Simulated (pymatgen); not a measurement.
# Diffraction lines of MgCr₂O₄

MgCr₂O₄ is cubic, space group Fd3̄m (No. 227). This is a computed pattern, not a measured one: kinematic X-ray intensities for X-rays of 0.4959 Å from 2° to 30°, with B factors of 1.4 to 2.0 Å² and neutral spherical atoms. Lines under 1 % of the strongest are left out.

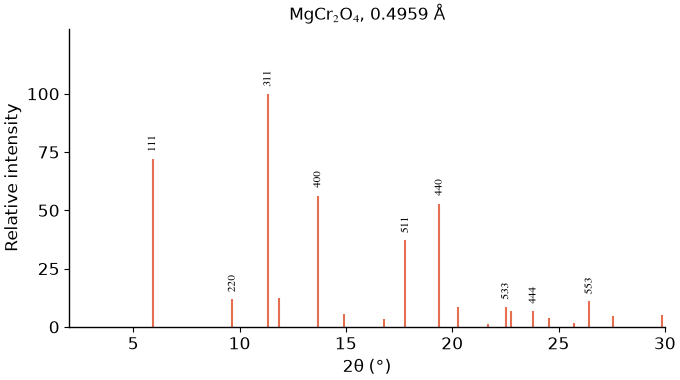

**Which spacing of lattice planes gives the strongest line?** d = λ / (2 sin θ) = 0.4959 / (2 × sin 5.665°) = 2.512 Å; the planes are (311).

**Where would the line at 13.68° stand with Mo Kα radiation (0.71073 Å)?** The spacing stays at 2.082 Å, so sin θ = 0.71073 / (2 × 2.082) = 0.1707 and 2θ = 19.7°.

**The line at 13.68° is (400). How long is the edge of the cubic cell?** a = d√16 = 2.082 × 4.000 = 8.33 Å.

**How many lines reach a fifth of the strongest?** Five: at 5.9°, 11.3°, 13.7°, 17.8° and 19.4°.

The run (pymatgen, X-ray powder pattern, MgCr2O4) took 1.3 s on 1 thread of Arm Neoverse V2, shared host.
